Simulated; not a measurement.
Single-point calculation, with input and output: Ir$_{2}$P

System: Ir$_{2}$P (Fm-3m, 3 atoms in the cell).
Method: DFT, PBE, plane waves, PAW, no spin polarisation.

The structure derives from an entry of the Crystallography Open Database. Figures and captions count atoms from 1; the log counts them from 0 in places.

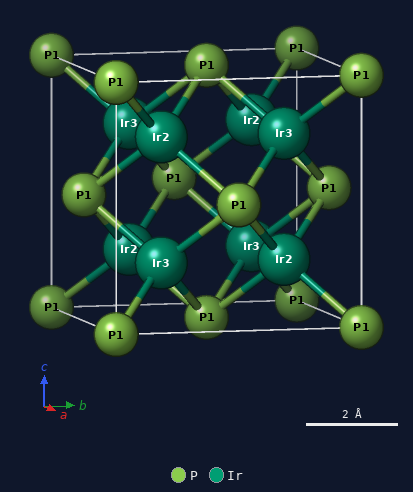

The structure as given in the input (ball-and-stick view of the cell 4 times as large as that of the calculation, set on its symmetry axes, seen slightly off an axis; atoms are numbered from 1 in the order of the input).

## Input file
```yaml
crystal:
  lattice:
    - [0.0, 2.79430635, 2.79430635]
    - [2.79430635, 0.0, 2.79430635]
    - [2.79430635, 2.79430635, 0.0]
  atoms:
    - { symbol: P, position: [0.0, 0.0, 0.0] }
    - { symbol: Ir, position: [0.25, 0.25, 0.25] }
    - { symbol: Ir, position: [0.75, 0.75, 0.75] }
basis:
  ecutwfc: 420
kpoints:
  mp_grid: { grid: [6, 6, 6] }
  band_path:
    path:
      - [[0.0, 0.0, 0.0], [0.5, 0.0, 0.5], [0.625, 0.25, 0.625]]
      - [[0.375, 0.375, 0.75], [0.0, 0.0, 0.0], [0.5, 0.5, 0.5], [0.5, 0.25, 0.75], [0.5, 0.0, 0.5]]
    npoints: 14
hamiltonian:
  xc: pbe
scf:
  occupations: { method: fermi_dirac, width: 0.15 }
  n_extra_bands: 7
output:
  forces: true
  stress: true
  eigenvalues: true
  populations: true
  dos: { projected: true, de: 0.02, nscf_kmesh: { grid: [9, 9, 9] } }
  bader: true
  write_density: true
  write_potential: true
  elf: true
  volumetric_format: npy
```

Run as:
```bash
dft run input.yaml --threads 1 --pin off --max-ram 2560MiB --backend cpu --events-out ev --progress --plain --runs-dir out
```

## The program's output
```
scf.n_extra_bands = 7 over 20 filled bands (N_el = 39.0): the run solves 27 bands
Engine: dft, x86_64-unknown-linux-gnu
Pseudopotentials: kind: paw
Pseudopotential: P, paw, valence charge 5, recommended cutoff 420 eV (normal), P.paw
Pseudopotential: Ir, paw, valence charge 17, recommended cutoff 420 eV (normal), Ir.paw
Functional definition: PBE
  parameter kappa = 0.804
  parameter beta = 0.06672455060314922
  exchange = pbe_x(kappa = kappa, mu = beta*pi^2/3)
  correlation = pbe_c(beta = beta)
Crystal: 3 atoms, lattice volume = 43.637 Å³
Basis set: ecut = 420 eV, 869 PW (Γ), exchange–correlation on 54×54×54 points (8 copies of the dense FFT grid, shifted against one another)
Bands: 27, of which v1, the nominal top of the filled ones, is band 20 counted from 1 (19 counted from 0)
Symmetry: 48 space group operations
Space group: Fm-3m (ITA 225), of the structure as read, at distance tolerance 3.5e-5 Å
k-points: 16 of 216
Non-local potential: P, projectors of the file, l = 0: 2, l = 1: 2, l = 2: 2
Non-local potential: Ir, projectors of the file, l = 0: 3, l = 1: 2, l = 2: 2, l = 3: 1
PAW form: soft (Blöchl's): semilocal exchange-correlation on the pseudo side does not see the compensation charge
PAW one-centre angular grid: P, 110 points (default); XC on 64 Gauss nodes
PAW one-centre angular grid: Ir, 590 points (default); XC on 64 Gauss nodes
Initial density: superposition of atomic densities (neutral atoms: chi_scale 0, normalization atom), corrected by the library's trained network
Initial wavefunctions: pseudopotential atomic-orbital guess
Functional: x = pbe(κ = 0.804, μ = 0.2195149727645171), c = pbe(β = 0.06672455060314922)
SCF iter   1: F=—  HF=-24627.519895 eV  |F-HF|=—  |Δ(HF+E_count)|=         —  Δρ=4.16e-3  dr2=3.06e-3  ethr=1.77e-3  ⟨swp⟩=5.4  Hψ=1918  notcnv=0
preconditioner: auto → Kerker (q_TF=auto, 2.678 Å⁻¹)  [metal: Δε(μ)=0.100 eV  Ē_g=10.469 eV  σ=0.150 eV  W_gap=0.16  n_scr=14 (ndim 8)  ℏωp=27.0 eV  f_vac=0.004  D(μ)=1.12/eV (n_scr^D=8)]
SCF iter   2: F=—  HF=-24627.520886 eV  |F-HF|=—  |Δ(HF+E_count)|=   9.91e-4  Δρ=2.15e-3  dr2=5.23e-4  ethr=7.85e-6  ⟨swp⟩=2.2  Hψ=765  notcnv=0
SCF iter   3: F=—  HF=-24627.521254 eV  |F-HF|=—  |Δ(HF+E_count)|=   3.69e-4  Δρ=4.89e-4  dr2=6.25e-5  ethr=1.34e-6  ⟨swp⟩=2.5  Hψ=567  notcnv=0
SCF iter   4: F=—  HF=-24627.521268 eV  |F-HF|=—  |Δ(HF+E_count)|=   1.42e-5  Δρ=1.16e-4  dr2=7.55e-6  ethr=1.60e-7  ⟨swp⟩=2.6  Hψ=583  notcnv=0
SCF iter   5: F=—  HF=-24627.521267 eV  |F-HF|=—  |Δ(HF+E_count)|=   1.29e-6  Δρ=2.34e-5  dr2=2.42e-7  ethr=1.93e-8  ⟨swp⟩=2.1  Hψ=567  notcnv=0
SCF iter   6: F=-24627.521267 eV  HF=-24627.521267 eV  |F-HF|=2.06e-8  |Δ(HF+E_count)|=   1.23e-7  Δρ=1.01e-5  dr2=5.70e-8  ethr=2.56e-10  ⟨swp⟩=10.1  Hψ=2708  notcnv=0
SCF 1 converged in 6 iterations: F = -24627.521267 eV  dr2 = 5.70e-8
  greatest PAW one-centre occupation: 1.000 electrons in one spin orbital (limit 2), on the Ir atom at site 2 (counted from 0), in its partial waves of l = 0
```

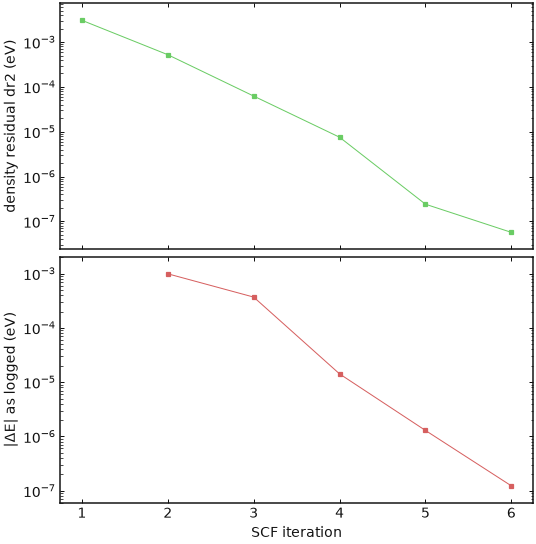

Convergence of the self-consistent field: density residual dr2 and size of the energy change against the SCF iteration. The residual falls at every step.

```
NSCF: frozen V_eff on 86 k-points
NSCF: frozen V_eff on 35 k-points
SCF converged after 6 iterations
Free energy (F): -24627.521267 eV
Harris-Foulkes:  -24627.521267 eV  (|F-HF|=2.06e-8)
Internal energy: -24627.438873 eV  (E = F + TS)
E sigma→0 (E₀):  -24627.480070 eV
Entropy (-TS):   -0.082394 eV (-27.465 meV/atom)
Fermi energy:    20.146325 eV
--- Per-component energies (eV) ---
  E_band       = -282.536812
  E_kinetic    = 1327.680919
  E_local      = -2930.909461  (includes V_loc(G=0)·N_el)
  E_nonlocal   = 176.990649
  E_hartree    = 1140.781497
  E_xc         = -600.625180
  E_vxc        = -665.281353  (∫ρ·V_xc dr)
  E_paw        = -19016.900723  (= ΣΔE_a)
  E_vpaw       = -472.589217  (= ΣTr[D̂ρ^β])
  E_aug_tail   = 0.000135  (compensation charges beyond the density's cutoff)
  E_ewald      = -4724.456708
  E_smearing   = -0.082394  (= −TS)
  E_closure    = -0.000000  (closes the sum)
  Σ components = -24627.521267   (vs F -24627.521267, Δ=0.00e0)
--- Forces (eV/Å), atoms counted from 1 ---
  atom   1  P     -0.00000000     0.00000000    -0.00000000
  atom   2  Ir     0.00000000    -0.00000000    -0.00000000
  atom   3  Ir    -0.00000000    -0.00000000     0.00000000
  max |Σ_I F_I| component: 3.24e-17 eV/Å
--- Stress (GPa, compression-positive) ---
       -0.001651       0.000000       0.000000
       -0.000000      -0.001651       0.000000
       -0.000000       0.000000      -0.001651
  P = ⅓ Tr σ = -0.0017 GPa (-0.017 kbar)
--- Band table (eV; the first three rows and the last of 16) ---
  k-point 0: bands = ["-72.1142", "-72.0690", "-29.1664", "-29.1664", "-29.1664", "-28.9109", "-28.9109", "-28.9109", "5.7515", "12.6457", "12.6457", "12.6457", "14.2967", "14.2967", "19.4566", "19.4566", "19.4566", "20.3555", "21.5444", "21.5444", "24.2764", "24.2764", "24.2764", "24.9044", "24.9044", "24.9044", "31.3981"]
  k-point 1: bands = ["-72.1111", "-72.0720", "-29.1520", "-29.1501", "-29.1501", "-28.9312", "-28.9288", "-28.9288", "6.0802", "12.5127", "12.8665", "12.8665", "14.5956", "14.5956", "18.7967", "19.0084", "19.0084", "20.4236", "20.4236", "21.1511", "22.1328", "24.1416", "24.1416", "25.2896", "26.2719", "26.2719", "31.8808"]
  k-point 2: bands = ["-72.1028", "-72.0803", "-29.1110", "-29.1049", "-29.1049", "-28.9840", "-28.9771", "-28.9771", "6.8348", "12.3935", "13.4099", "13.4099", "15.4578", "15.4578", "17.6517", "17.9359", "17.9359", "18.7191", "18.7191", "19.0183", "22.8275", "24.1923", "24.1923", "26.5896", "27.6627", "27.6627", "30.9830"]
  k-point 15: bands = ["-72.0953", "-72.0878", "-29.2327", "-29.2124", "-29.1238", "-28.9637", "-28.8755", "-28.8613", "7.6936", "11.9081", "13.4385", "14.6594", "15.5369", "15.8203", "15.9469", "17.4946", "18.0421", "18.0548", "18.7945", "19.3222", "21.6880", "21.7152", "26.1559", "27.0858", "28.2674", "28.5522", "31.7324"]
--- Löwdin populations: 3 sites ---
  site symbol       q [e]
     0      P      4.9316
     1     Ir     16.7767
     2     Ir     16.7767
  spilling = 0.013205 (of n_electrons = 39.000000)
--- Bader charges: 3 sites ---
  site symbol  charge [e]  shift [e]
     0      P      0.2861     0.0024
     1     Ir     -0.1430     0.0012
     2     Ir     -0.1430     0.0012
  estimated error of the sums over rays = 4.0e-4 e
```

## File bader_charges.tsv
```
# site	symbol	x_ang	y_ang	z_ang	partial_charge_e	electrons	volume_ang3	relative_density_drop	shared_charge_e	partial_wave_shift_e
# quadrature_error_electrons = 4.0e-4
0	P	0.0000	0.0000	0.0000	0.28607	14.71393	10.44	-	0.28607	0.00240
1	Ir	1.3972	1.3972	1.3972	-0.14303	77.14303	16.60	-	-0.14303	0.00120
2	Ir	4.1915	4.1915	4.1915	-0.14304	77.14304	16.60	-	-0.14304	0.00120
```

## Results in brief

```tsv
quantity	value
outcome	converged
space group (tolerance 0.01 Å)	Fm-3m (225)
electrons treated	39
free energy	−24627.5213 eV
Fermi energy	20.146 eV
gap on the k-point mesh	none (metallic)
pressure	0.00 GPa
largest force (length of the vector)	under 0.001 eV/Å
hardware	1 thread of Intel Xeon (Granite Rapids), 64 GiB of memory available, shared host
wall time	18 s
peak memory	0.35 GiB
```

## Remarks

These settings are looser than, or depart from, a standard set-up, so the numbers are not reference values for this system. Results for this metal are sensitive to the k-point mesh. Spin–orbit coupling is left out, which matters for Ir.
